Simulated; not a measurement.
**C2H5AlF2O: molecular dynamics (part 1 of 2)**

The run: molecular dynamics of C2H5AlF2O, SMILES CC[O][Al]([F])[F]. Method and program: RKS revPBE/def2-SVP.

The geometry comes from this level: PBE0-D4/def2-TZVP.

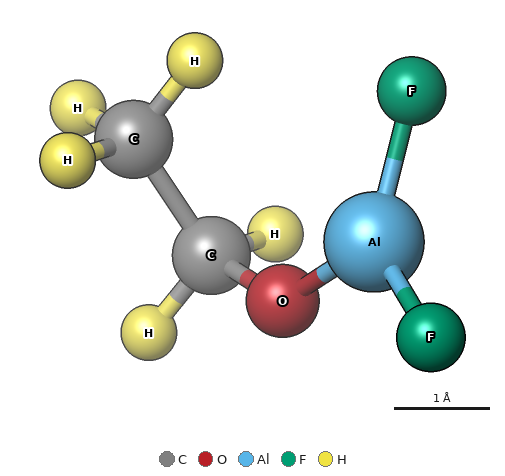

Figure 1. The starting structure (ball-and-stick view, seen at a tilt). Sticks mark near contacts. Bond lengths as drawn: Al–F 1.63 to 1.64 Å, Al–O 1.66 Å, C–C 1.51 Å, C–H 1.09 to 1.10 Å and C–O 1.41 Å.

Input
```yaml
crystal:
  periodic: [false, false, false]
  atoms:
    - {symbol: C, position_ang: [0.351203, -0.773167, 1.119552]}
    - {symbol: C, position_ang: [0.295152, -0.952595, -0.380588]}
    - {symbol: O, position_ang: [0.234743, 0.271520, -1.069706]}
    - {symbol: Al, position_ang: [-0.575342, 1.717585, -0.950155]}
    - {symbol: F, position_ang: [-0.209773, 2.926759, -1.987737]}
    - {symbol: F, position_ang: [-1.748929, 1.995755, 0.161054]}
    - {symbol: H, position_ang: [0.418646, -1.742875, 1.619077]}
    - {symbol: H, position_ang: [-0.544808, -0.265625, 1.487725]}
    - {symbol: H, position_ang: [1.227313, -0.184882, 1.404593]}
    - {symbol: H, position_ang: [-0.570658, -1.567628, -0.653404]}
    - {symbol: H, position_ang: [1.187953, -1.481745, -0.729712]}
basis:
  gaussian: {orbitals: def2-SVP}
hamiltonian: {xc: {name: revPBE}}
md: {timestep: 2 fs, n_steps: 50, ensemble: nve, temperature: 1500, initial_velocities: maxwell_boltzmann, seed: 884}
```

Machine: 4 threads of AMD EPYC, 23 GiB of memory available, shared host.

Launch command:
```bash
dft run in.yaml --threads 4 --pin off --events-out ev --progress --plain --max-ram 10444MiB
```

Output
```
Functional definition: revPBE
  name "revPBE"
  cite "Zhang & Yang, Phys. Rev. Lett. 80, 890 (1998) doi:10.1103/PhysRevLett.80.890"
  cite "Perdew, Burke & Ernzerhof, Phys. Rev. Lett. 77, 3865 (1996) doi:10.1103/PhysRevLett.77.3865"
  parameter kappa = 1.245
  parameter beta = 0.06672455060314922
  exchange = pbe_x(kappa = kappa, mu = beta*pi^2/3)
  correlation = pbe_c(beta = beta)
1238 factors; their error is unknown
mean field evaluation 1: about -16211.2871 eV, gradient 8.1e1 eV
mean field evaluation 2: about -16171.7003 eV, gradient 1.6e2 eV
mean field evaluation 4: about -16223.9284 eV, gradient 1.0e1 eV
mean field evaluation 8: about -16224.0977 eV, gradient 2.2e-1 eV
mean field evaluation 16: about -16224.0314 eV, gradient 2.0e-4 eV
mean field -16224.03138459 eV, -596.2221563401 hartree, gradient 4.6e-5 eV, S^2 0.000000; 0 other end points of the search recorded, 0 dependent functions left out
the calculation of the forces begins
reference -16224.03143655 eV, -596.2221582497 hartree; 28, 28 occupied and 85, 85 virtual orbitals, 1238 factors
md step     0: t =     0.00 fs  T =  1500.0 K  F+E_penalty+E_count = -16224.03138459 eV  E_kin = 1.745010 eV  conserved = -16222.28637460 eV  (28 SCF iters)
these checks for a lower state are left out or cut short: starts, cluster_reference, orbital_swaps, neighbouring_geometries, increment
1238 factors; their error is unknown
mean field -16223.66313190 eV, -596.2086233034 hartree, gradient 1.7e-5 eV, S^2 0.000000; 0 other end points of the search recorded, 0 dependent functions left out
the calculation of the forces begins
reference -16223.66318392 eV, -596.2086252152 hartree; 28, 28 occupied and 85, 85 virtual orbitals, 1238 factors
md step     1: t =     2.00 fs  T =  1277.2 K  F+E_penalty+E_count = -16223.66313190 eV  E_kin = 1.485803 eV  conserved = -16222.17732872 eV  (29 SCF iters)
[... from here on the SCF iterations and repeated set-up lines of each step are left out, up to the last step ...]
md step     2: t =     4.00 fs  T =  1062.1 K  F+E_penalty+E_count = -16223.45433398 eV  E_kin = 1.235621 eV  conserved = -16222.21871271 eV  (30 SCF iters)
md step     3: t =     6.00 fs  T =   900.7 K  F+E_penalty+E_count = -16223.22857503 eV  E_kin = 1.047798 eV  conserved = -16222.18077662 eV  (30 SCF iters)
md step     4: t =     8.00 fs  T =  1041.4 K  F+E_penalty+E_count = -16223.40198462 eV  E_kin = 1.211509 eV  conserved = -16222.19047560 eV  (30 SCF iters)
md step     5: t =    10.00 fs  T =  1297.8 K  F+E_penalty+E_count = -16223.77627391 eV  E_kin = 1.509786 eV  conserved = -16222.26648804 eV  (30 SCF iters)
md step     6: t =    12.00 fs  T =  1125.7 K  F+E_penalty+E_count = -16223.49938776 eV  E_kin = 1.309593 eV  conserved = -16222.18979472 eV  (31 SCF iters)
md step     7: t =    14.00 fs  T =   859.0 K  F+E_penalty+E_count = -16223.22565106 eV  E_kin = 0.999277 eV  conserved = -16222.22637382 eV  (31 SCF iters)
md step     8: t =    16.00 fs  T =   568.4 K  F+E_penalty+E_count = -16222.85484678 eV  E_kin = 0.661212 eV  conserved = -16222.19363517 eV  (32 SCF iters)
md step     9: t =    18.00 fs  T =   437.4 K  F+E_penalty+E_count = -16222.69044559 eV  E_kin = 0.508799 eV  conserved = -16222.18164647 eV  (32 SCF iters)
md step    10: t =    20.00 fs  T =   641.3 K  F+E_penalty+E_count = -16222.97386039 eV  E_kin = 0.746002 eV  conserved = -16222.22785794 eV  (32 SCF iters)
md step    11: t =    22.00 fs  T =   788.2 K  F+E_penalty+E_count = -16223.10779717 eV  E_kin = 0.916936 eV  conserved = -16222.19086073 eV  (31 SCF iters)
md step    12: t =    24.00 fs  T =   899.8 K  F+E_penalty+E_count = -16223.29736150 eV  E_kin = 1.046718 eV  conserved = -16222.25064380 eV  (31 SCF iters)
md step    13: t =    26.00 fs  T =   776.2 K  F+E_penalty+E_count = -16223.11766069 eV  E_kin = 0.903033 eV  conserved = -16222.21462790 eV  (31 SCF iters)
md step    14: t =    28.00 fs  T =   591.3 K  F+E_penalty+E_count = -16222.87726438 eV  E_kin = 0.687928 eV  conserved = -16222.18933607 eV  (29 SCF iters)
md step    15: t =    30.00 fs  T =   680.8 K  F+E_penalty+E_count = -16223.00439383 eV  E_kin = 0.792010 eV  conserved = -16222.21238392 eV  (32 SCF iters)
md step    16: t =    32.00 fs  T =   764.0 K  F+E_penalty+E_count = -16223.10419398 eV  E_kin = 0.888796 eV  conserved = -16222.21539840 eV  (30 SCF iters)
md step    17: t =    34.00 fs  T =   963.9 K  F+E_penalty+E_count = -16223.35156383 eV  E_kin = 1.121364 eV  conserved = -16222.23019960 eV  (31 SCF iters)
md step    18: t =    36.00 fs  T =  1060.1 K  F+E_penalty+E_count = -16223.48091036 eV  E_kin = 1.233245 eV  conserved = -16222.24766522 eV  (30 SCF iters)
md step    19: t =    38.00 fs  T =   784.9 K  F+E_penalty+E_count = -16223.10334616 eV  E_kin = 0.913079 eV  conserved = -16222.19026739 eV  (31 SCF iters)
md step    20: t =    40.00 fs  T =   732.8 K  F+E_penalty+E_count = -16223.05180038 eV  E_kin = 0.852540 eV  conserved = -16222.19926011 eV  (31 SCF iters)
md step    21: t =    42.00 fs  T =   721.6 K  F+E_penalty+E_count = -16223.10819983 eV  E_kin = 0.839524 eV  conserved = -16222.26867577 eV  (30 SCF iters)
md step    22: t =    44.00 fs  T =   581.9 K  F+E_penalty+E_count = -16222.78830425 eV  E_kin = 0.676934 eV  conserved = -16222.11136990 eV  (32 SCF iters)
md step    23: t =    46.00 fs  T =   867.3 K  F+E_penalty+E_count = -16223.28602350 eV  E_kin = 1.009007 eV  conserved = -16222.27701657 eV  (31 SCF iters)
md step    24: t =    48.00 fs  T =   694.2 K  F+E_penalty+E_count = -16222.99011964 eV  E_kin = 0.807647 eV  conserved = -16222.18247294 eV  (30 SCF iters)
md step    25: t =    50.00 fs  T =   648.6 K  F+E_penalty+E_count = -16222.93388802 eV  E_kin = 0.754501 eV  conserved = -16222.17938742 eV  (29 SCF iters)
md step    26: t =    52.00 fs  T =   783.4 K  F+E_penalty+E_count = -16223.17468628 eV  E_kin = 0.911354 eV  conserved = -16222.26333219 eV  (30 SCF iters)
md step    27: t =    54.00 fs  T =   520.5 K  F+E_penalty+E_count = -16222.73053434 eV  E_kin = 0.605514 eV  conserved = -16222.12502024 eV  (30 SCF iters)
md step    28: t =    56.00 fs  T =   783.9 K  F+E_penalty+E_count = -16223.18530067 eV  E_kin = 0.911941 eV  conserved = -16222.27335926 eV  (30 SCF iters)
md step    29: t =    58.00 fs  T =   972.0 K  F+E_penalty+E_count = -16223.35986838 eV  E_kin = 1.130770 eV  conserved = -16222.22909852 eV  (29 SCF iters)
md step    30: t =    60.00 fs  T =   984.6 K  F+E_penalty+E_count = -16223.33680387 eV  E_kin = 1.145417 eV  conserved = -16222.19138725 eV  (29 SCF iters)
md step    31: t =    62.00 fs  T =  1230.6 K  F+E_penalty+E_count = -16223.68744808 eV  E_kin = 1.431631 eV  conserved = -16222.25581692 eV  (30 SCF iters)
md step    32: t =    64.00 fs  T =  1053.8 K  F+E_penalty+E_count = -16223.48552292 eV  E_kin = 1.225914 eV  conserved = -16222.25960921 eV  (31 SCF iters)
md step    33: t =    66.00 fs  T =   795.5 K  F+E_penalty+E_count = -16223.10316699 eV  E_kin = 0.925493 eV  conserved = -16222.17767447 eV  (30 SCF iters)
md step    34: t =    68.00 fs  T =   845.2 K  F+E_penalty+E_count = -16223.22980644 eV  E_kin = 0.983277 eV  conserved = -16222.24652896 eV  (30 SCF iters)
md step    35: t =    70.00 fs  T =   641.7 K  F+E_penalty+E_count = -16222.91157674 eV  E_kin = 0.746461 eV  conserved = -16222.16511551 eV  (29 SCF iters)
md step    36: t =    72.00 fs  T =   824.3 K  F+E_penalty+E_count = -16223.16840857 eV  E_kin = 0.958943 eV  conserved = -16222.20946580 eV  (30 SCF iters)
md step    37: t =    74.00 fs  T =   957.4 K  F+E_penalty+E_count = -16223.38775635 eV  E_kin = 1.113811 eV  conserved = -16222.27394551 eV  (30 SCF iters)
md step    38: t =    76.00 fs  T =   734.4 K  F+E_penalty+E_count = -16222.98922805 eV  E_kin = 0.854415 eV  conserved = -16222.13481335 eV  (29 SCF iters)
md step    39: t =    78.00 fs  T =   779.1 K  F+E_penalty+E_count = -16223.15495862 eV  E_kin = 0.906352 eV  conserved = -16222.24860692 eV  (31 SCF iters)
md step    40: t =    80.00 fs  T =   589.6 K  F+E_penalty+E_count = -16222.85439008 eV  E_kin = 0.685933 eV  conserved = -16222.16845678 eV  (31 SCF iters)
md step    41: t =    82.00 fs  T =   668.0 K  F+E_penalty+E_count = -16222.95208020 eV  E_kin = 0.777161 eV  conserved = -16222.17491969 eV  (30 SCF iters)
md step    42: t =    84.00 fs  T =   990.5 K  F+E_penalty+E_count = -16223.39699826 eV  E_kin = 1.152277 eV  conserved = -16222.24472162 eV  (30 SCF iters)
md step    43: t =    86.00 fs  T =   996.8 K  F+E_penalty+E_count = -16223.32516592 eV  E_kin = 1.159650 eV  conserved = -16222.16551601 eV  (30 SCF iters)
md step    44: t =    88.00 fs  T =  1034.0 K  F+E_penalty+E_count = -16223.45114215 eV  E_kin = 1.202910 eV  conserved = -16222.24823210 eV  (30 SCF iters)
md step    45: t =    90.00 fs  T =   845.6 K  F+E_penalty+E_count = -16223.17899427 eV  E_kin = 0.983771 eV  conserved = -16222.19522311 eV  (30 SCF iters)
md step    46: t =    92.00 fs  T =   722.3 K  F+E_penalty+E_count = -16223.01167513 eV  E_kin = 0.840308 eV  conserved = -16222.17136681 eV  (31 SCF iters)
md step    47: t =    94.00 fs  T =   938.5 K  F+E_penalty+E_count = -16223.32365412 eV  E_kin = 1.091794 eV  conserved = -16222.23185974 eV  (30 SCF iters)
md step    48: t =    96.00 fs  T =   982.7 K  F+E_penalty+E_count = -16223.32457263 eV  E_kin = 1.143159 eV  conserved = -16222.18141340 eV  (29 SCF iters)
md step    49: t =    98.00 fs  T =  1203.8 K  F+E_penalty+E_count = -16223.65832190 eV  E_kin = 1.400458 eV  conserved = -16222.25786397 eV  (30 SCF iters)
these checks for a lower state are left out or cut short: starts, cluster_reference, orbital_swaps, neighbouring_geometries, increment
1238 factors; their error is unknown
mean field -16223.62788346 eV, -596.2073279473 hartree, gradient 2.2e-5 eV, S^2 0.000000; 0 other end points of the search recorded, 0 dependent functions left out
the calculation of the forces begins
reference -16223.62793654 eV, -596.2073298978 hartree; 28, 28 occupied and 85, 85 virtual orbitals, 1238 factors
1238 factors; their error is unknown
mean field evaluation 416: about -16223.4610 eV, gradient 1.2e1 eV
mean field -16223.62788346 eV, -596.2073279473 hartree, gradient 2.4e-5 eV, S^2 0.000000; 1 other end points of the search recorded, 0 dependent functions left out
the calculation of the forces begins
reference -16223.62793654 eV, -596.2073298978 hartree; 28, 28 occupied and 85, 85 virtual orbitals, 1238 factors
md step    50: t =   100.00 fs  T =  1190.0 K  F+E_penalty+E_count = -16223.62788346 eV  E_kin = 1.384391 eV  conserved = -16222.24349200 eV  (28 SCF iters)
```
